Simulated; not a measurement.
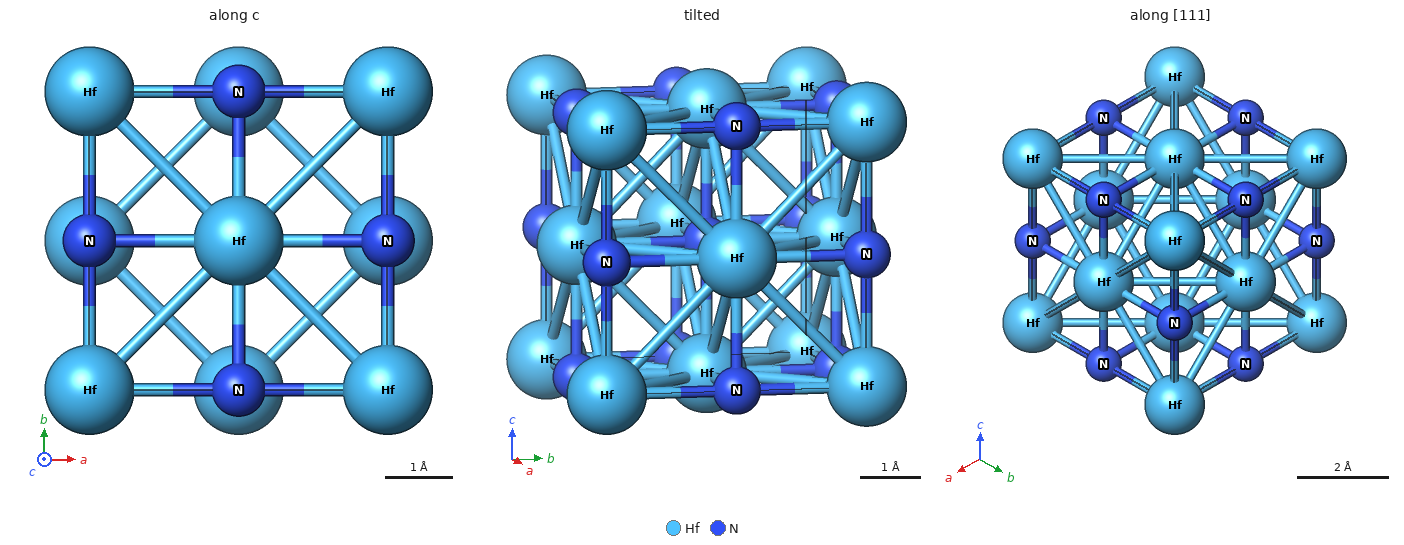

Ball-and-stick drawing of the structure, looking along the c axis, slightly off an axis and along [111]. The wireframe shows the conventional unit cell.

The box has a = 4.457 Å, b = 4.457 Å, c = 4.457 Å, α = 90.00°, β = 90.00°, γ = 90.00°.

Pairs joined by sticks: Hf–Hf up to 3.22 Å, Hf–N up to 2.81 Å (cut-off distances).

The composition is HfN.

Identify the Bravais lattice.

Face-centred cubic.

Space group?

Fm-3m (No. 225), with Hf on 4a and N on 4b.

What is the name of this structure type?

Rock salt (NaCl type).

Give the coordination environment of N.

Six Hf in an octahedral arrangement at about 2.2 Å.

The model was built from a structure as deposited in the Crystallography Open Database. The cell was then strained or its atoms displaced on purpose. The atoms were relaxed in a fixed cell with DFT, PBE, plane-wave PAW, scalar-relativistic, frozen cores.

At this level of theory the cell isn't at rest (compressed, at 18 GPa), so its distances can differ from those at equilibrium, the more so the softer the solid.

Timing: the run behind this (2 atoms in its input) took 22 s of wall time on one thread of Intel Xeon at 2.5 GHz (Skylake/Cascade Lake), with a peak memory of 0.43 GiB. The host was shared, so the time is rough. The program was a development build.
